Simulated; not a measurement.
# H₄NO₂Sc: one molecule under many settings, part 2 of 2

Gaussian basis; the settings change from run to run. The steps go on from the part before.

## 7. r2SCAN50/def2-SVPD

Set apart from the defaults: multiplicity 3, restricted open-shell orbitals, D3(BJ) with three-body dispersion.

Contents of in.yaml:

```yaml
crystal:
  periodic: [false, false, false]
  atoms:
    - {symbol: N, position_ang: [-0.737988, 1.410868, -0.440180]}
    - {symbol: Sc, position_ang: [0.149461, -0.285688, 0.088807]}
    - {symbol: O, position_ang: [1.998007, -0.384584, -0.206852]}
    - {symbol: O, position_ang: [-0.956018, -1.607039, 0.827832]}
    - {symbol: H, position_ang: [-0.287588, 2.218582, -0.850809]}
    - {symbol: H, position_ang: [-1.722722, 1.624543, -0.347831]}
    - {symbol: H, position_ang: [2.921291, -0.601975, -0.285857]}
    - {symbol: H, position_ang: [-1.364443, -2.374717, 1.214881]}
basis:
  gaussian: {orbitals: def2-SVPD}
magnetization: {spin_polarized: false, initial_magnetization: 2}
hamiltonian: {xc: {name: r2SCAN50}, dispersion: d3bjatm}
output: {forces: true}
```

Command:

```bash
$ dft run in.yaml --threads 4 --pin off --events-out ev --progress --plain --max-ram 10444MiB
```

The log of the run:

```text
Functional definition: r2SCAN50
  name "r2SCAN50"
  cite "Bursch, Neugebauer, Ehlert & Grimme, J. Chem. Phys. 156, 134105 (2022) doi:10.1063/5.0086040"
  cite "Furness, Kaplan, Ning, Perdew & Sun, J. Phys. Chem. Lett. 11, 8208 (2020) doi:10.1021/acs.jpclett.0c02405"
  cite "Furness, Kaplan, Ning, Perdew & Sun, J. Phys. Chem. Lett. 11, 9248 (2020) doi:10.1021/acs.jpclett.0c03077"
  parent r2scan
  parameter a = 0.5
  parameter k0 = 0.174
  parameter k1 = 0.065
  parameter a1 = 4.9479
  exchange = (1 - a)*r2scan_x(k0 = k0, k1 = k1, a1 = a1) + a*exact_x
  correlation = r2scan_c
1322 factors; integrals over basis functions are off by at most 1.2e-3 eV
mean field evaluation 1: about -26326.5045 eV, gradient 7.4e1 eV
mean field evaluation 2: about -26326.5991 eV, gradient 7.4e1 eV
mean field evaluation 4: about -26335.0505 eV, gradient 2.8e1 eV
mean field evaluation 8: about -26337.1793 eV, gradient 2.3e0 eV
mean field evaluation 16: about -26337.2632 eV, gradient 3.6e-1 eV
mean field evaluation 32: about -26337.2643 eV, gradient 3.6e-4 eV
mean field evaluation 64: about -26280.8957 eV, gradient 7.4e1 eV
mean field -26337.26433281 eV, -967.8766121920 hartree, gradient 4.0e-5 eV, S^2 2.000000; 2 other end points of the search recorded, 0 dependent functions left out
the calculation of the forces begins
reference -26337.26435903 eV, -967.8766131554 hartree; 25, 23 occupied and 107, 109 virtual orbitals, 1322 factors
Total energy: -26337.30772896 eV, -967.8782069711 hartree
Atom 0 at    -0.737988     1.410868    -0.440180 Å, force    -1.818271     3.476129    -1.083593 eV/Å
Atom 1 at     0.149461    -0.285688     0.088807 Å, force     1.935743    -3.700310     1.153474 eV/Å
Atom 2 at     1.998007    -0.384584    -0.206852 Å, force     1.087641     0.065284    -0.223870 eV/Å
Atom 3 at    -0.956018    -1.607039     0.827832 Å, force    -0.757615    -0.697431     0.422002 eV/Å
Atom 4 at    -0.287588     2.218582    -0.850809 Å, force     0.069849     0.144498    -0.071622 eV/Å
Atom 5 at    -1.722722     1.624543    -0.347831 Å, force    -0.169207     0.045488     0.012194 eV/Å
Atom 6 at     2.921291    -0.601975    -0.285857 Å, force    -0.623124     0.147781     0.052781 eV/Å
Atom 7 at    -1.364443    -2.374717     1.214881 Å, force     0.274984     0.518560    -0.261365 eV/Å
Dipole moment:    -0.520254     0.994284    -0.309717 e Å
```

It took 13 s on 4 threads of Arm Neoverse V2, shared host; peak memory 0.55 GiB.

Largest force 4.332 eV/Å, dipole 5.59 D.

## 8. HSE06/ANO-RCC-VTZP

Options: coordinates scaled by 1.12, finite nuclei.

Contents of in.yaml:

```yaml
crystal:
  periodic: [false, false, false]
  atoms:
    - {symbol: N, position_ang: [-0.826546, 1.580172, -0.493002]}
    - {symbol: Sc, position_ang: [0.167397, -0.319970, 0.099464]}
    - {symbol: O, position_ang: [2.237767, -0.430734, -0.231674]}
    - {symbol: O, position_ang: [-1.070740, -1.799884, 0.927172]}
    - {symbol: H, position_ang: [-0.322099, 2.484812, -0.952906]}
    - {symbol: H, position_ang: [-1.929449, 1.819488, -0.389571]}
    - {symbol: H, position_ang: [3.271846, -0.674212, -0.320159]}
    - {symbol: H, position_ang: [-1.528176, -2.659683, 1.360666]}
basis:
  gaussian: {orbitals: ANO-RCC-VTZP, nuclear_model: gaussian}
hamiltonian: {xc: {name: HSE06}}
```

The command is unchanged.

The log of the run:

```text
Functional definition: HSE06
  name "HSE06"
  cite "Heyd, Scuseria & Ernzerhof, J. Chem. Phys. 118, 8207 (2003) doi:10.1063/1.1564060"
  cite "Krukau, Vydrov, Izmaylov & Scuseria, J. Chem. Phys. 125, 224106 (2006) doi:10.1063/1.2404663"
  cite "Heyd & Scuseria, J. Chem. Phys. 120, 7274 (2004) doi:10.1063/1.1668634"
  cite "Ernzerhof & Perdew, J. Chem. Phys. 109, 3313 (1998) doi:10.1063/1.476928"
  cite "Perdew, Burke & Ernzerhof, Phys. Rev. Lett. 77, 3865 (1996) doi:10.1103/PhysRevLett.77.3865"
  parent pbe
  parameter a = 0.25
  parameter omega = 0.11/bohr
  # The whole range is PBE's own exchange, as in plane waves. The composition of these papers is wPBEh.
  exchange = pbe_x - a*pbe_x_sr(omega) + a*exact_x_sr(omega)
  correlation = pbe_c
1486 factors; their error is unknown
115 factors; integrals over basis functions are off by at most 9.4e-6 eV
mean field evaluation 1: about -26421.5580 eV, gradient 1.1e2 eV
mean field evaluation 2: about -25922.1406 eV, gradient 5.0e2 eV
mean field evaluation 4: about -26441.9911 eV, gradient 2.3e1 eV
mean field evaluation 8: about -26443.2491 eV, gradient 6.8e-2 eV
mean field evaluation 16: about -26443.3144 eV, gradient 9.6e-5 eV
mean field -26443.31437354 eV, -971.7738793053 hartree, gradient 1.5e-5 eV, S^2 0.000000; 0 other end points of the search recorded, 0 dependent functions left out
reference -26443.31444792 eV, -971.7738820387 hartree; 24, 24 occupied and 181, 181 virtual orbitals, 1486 factors
Total energy: -26443.31444792 eV, -971.7738820387 hartree
Relativity: scalar
```

Wall time 4.3 s (4 threads of Arm Neoverse V2, shared host); peak memory 0.48 GiB.

## 9. LC-wPBE/def2-mTZVPP

Set apart from the defaults: charge +1, multiplicity 2, restricted open-shell orbitals, coordinates scaled by 0.92.

Contents of in.yaml:

```yaml
crystal:
  periodic: [false, false, false]
  atoms:
    - {symbol: N, position_ang: [-0.678949, 1.297998, -0.404966]}
    - {symbol: Sc, position_ang: [0.137504, -0.262833, 0.081702]}
    - {symbol: O, position_ang: [1.838166, -0.353817, -0.190304]}
    - {symbol: O, position_ang: [-0.879536, -1.478476, 0.761606]}
    - {symbol: H, position_ang: [-0.264581, 2.041095, -0.782745]}
    - {symbol: H, position_ang: [-1.584904, 1.494579, -0.320005]}
    - {symbol: H, position_ang: [2.687587, -0.553817, -0.262988]}
    - {symbol: H, position_ang: [-1.255288, -2.184740, 1.117690]}
basis:
  gaussian: {orbitals: def2-mTZVPP}
total_charge: 1
magnetization: {spin_polarized: false, initial_magnetization: 1}
hamiltonian: {xc: {name: LC-wPBE}}
output: {forces: true}
```

Launched as before.

The log of the run:

```text
Functional definition: LC-wPBE
  name "LC-wPBE"
  cite "Vydrov & Scuseria, J. Chem. Phys. 125, 234109 (2006) doi:10.1063/1.2409292"
  cite "Heyd & Scuseria, J. Chem. Phys. 120, 7274 (2004) doi:10.1063/1.1668634"
  cite "Ernzerhof & Perdew, J. Chem. Phys. 109, 3313 (1998) doi:10.1063/1.476928"
  cite "Perdew, Burke & Ernzerhof, Phys. Rev. Lett. 77, 3865 (1996) doi:10.1103/PhysRevLett.77.3865"
  parent pbe
  parameter omega = 0.4/bohr
  exchange = pbe_x_sr(omega) + exact_x_lr(omega)
  correlation = pbe_c
1110 factors; their error is unknown
419 factors; integrals over basis functions are off by at most 1.2e-5 eV
mean field evaluation 1: about -26315.9594 eV, gradient 1.2e2 eV
mean field evaluation 2: about -26281.3276 eV, gradient 1.7e2 eV
mean field evaluation 4: about -26336.4912 eV, gradient 7.5e0 eV
mean field evaluation 8: about -26336.6353 eV, gradient 1.5e-1 eV
mean field evaluation 16: about -26336.5946 eV, gradient 3.9e-4 eV
mean field evaluation 32: about -26276.1296 eV, gradient 9.7e1 eV
mean field -26336.59459725 eV, -967.8519998641 hartree, gradient 4.3e-5 eV, S^2 0.750000; 2 other end points of the search recorded, 0 dependent functions left out
the calculation of the forces begins
reference -26336.59459726 eV, -967.8519998643 hartree; 24, 23 occupied and 101, 102 virtual orbitals, 1110 factors
Total energy: -26336.59459726 eV, -967.8519998643 hartree
Atom 0 at    -0.678949     1.297998    -0.404966 Å, force    -1.310812     2.506378    -0.782052 eV/Å
Atom 1 at     0.137504    -0.262833     0.081702 Å, force     2.737454    -5.232481     1.629470 eV/Å
Atom 2 at     1.838166    -0.353817    -0.190304 Å, force    -1.811702     1.374368    -0.231513 eV/Å
Atom 3 at    -0.879536    -1.478476     0.761606 Å, force    -0.011379     2.114751    -0.859889 eV/Å
Atom 4 at    -0.264581     2.041095    -0.782745 Å, force     2.461963     4.456592    -2.261597 eV/Å
Atom 5 at    -1.584904     1.494579    -0.320005 Å, force    -5.418255     1.194710     0.500258 eV/Å
Atom 6 at     2.687587    -0.553817    -0.262988 Å, force     5.946142    -1.442464    -0.491785 eV/Å
Atom 7 at    -1.255288    -2.184740     1.117690 Å, force    -2.593412    -4.971854     2.497109 eV/Å
Dipole moment:    -0.450036     0.859861    -0.268068 e Å
```

Run time: 4.3 s. Hardware: 4 threads of Arm Neoverse V2, shared host.

Largest force 6.138 eV/Å.

## 10. The runs in one table

| level | charge | multiplicity | geometry | functions | energy (eV) | time |
| --- | --- | --- | --- | --- | --- | --- |
| RPA/def2-TZVPD | 0 | 1 | relaxed | 201 | -26334.286 | 4 s |
| B97/aug-cc-pVDZ | 0 | 1 | shaken | 164 | -26349.875 | 6 s |
| r2SCAN50/cc-pVTZ-DK | 0 | 1 | relaxed | 214 | -26450.657 | 3.6 s |
| PBEsol/6-31G | 1 | 2 | relaxed | 64 | -26286.394 | 6 s |
| revPBE/cc-pVDZ | 0 | 3 | relaxed | 105 | -26346.253 | 14 s |
| r2SCAN50/def2-SVPD | 0 | 3 | relaxed | 132 | -26337.308 | 13 s |
| HSE06/ANO-RCC-VTZP | 0 | 1 | scaled | 205 | -26443.314 | 4.3 s |
| LC-wPBE/def2-mTZVPP | 1 | 2 | scaled | 125 | -26336.595 | 4.3 s |

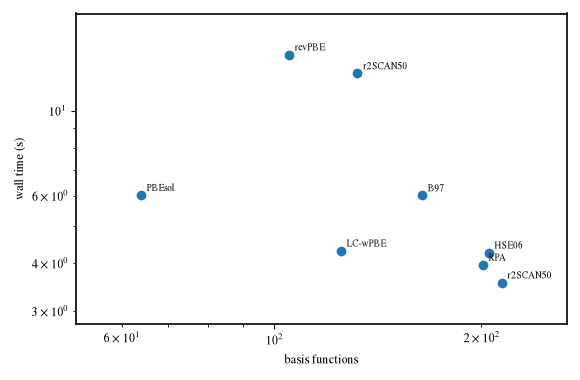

Wall time against the number of basis functions (shared host).

## 11. Summary of results

This closing draws on all 2 parts.

```
                                         quantity                       value
                                             runs                           8
                                         quickest  r2SCAN50/cc-pVTZ-DK, 3.6 s
                                          slowest        revPBE/cc-pVDZ, 14 s
spread of total energies, same state and geometry                    116.4 eV
```

What this shows: Run time spans a factor of 4, from r2SCAN50/cc-pVTZ-DK to revPBE/cc-pVDZ. The jobs differ in tasks and options as well as level. The totals spread over 116 eV; they can't be compared across methods or bases. Some of these runs are scalar-relativistic and others not, which shifts the totals of all-electron atoms past neon by eV; core potentials, where a basis has them, take the core out of the total altogether.
